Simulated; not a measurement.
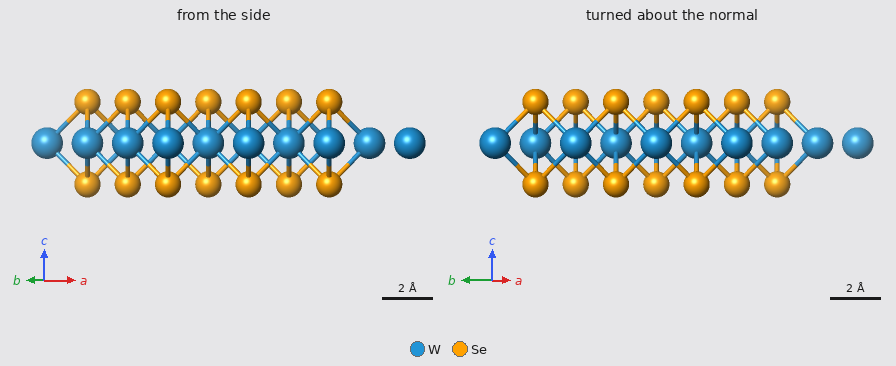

A ball-and-stick picture of a periodic sheet, seen from the side and turned about the normal. The surface normal points up in side views; the vacuum is left out. 3×3 cells are drawn in the plane, with atoms at the edges repeated.

The cell holds 1 W, 2 Se.

Name the terminations.

The top face ends in Se, the bottom face in Se. The two faces are alike.

What is its extent along the surface normal?

About 3.3 Å from the lowest to the highest atom.

Count the planes and say what each contains, starting at the top.

Three planes: Se / W / Se.

How are the atoms bonded?

The neighbours of W are six Se in a trigonal prismatic arrangement at about 2.5 Å. The coordination shell of Se holds three W in a trigonal pyramidal arrangement at about 2.5 Å. Not all metal-metal contacts are counted. The bonds build WSe2 layers parallel to the surface.

It derives from a structure listed in the Materials Project. The cell was then strained or its atoms displaced on purpose. The program was used for an electronic-structure calculation on it.

Timing: the run behind this (3 atoms in its input, 2 SCF iterations) took 21 s (wall time) on one thread of Intel Xeon Platinum 8259CL (Skylake/Cascade Lake), with a peak memory of 0.49 GiB. The host was shared, and the program was a development build.
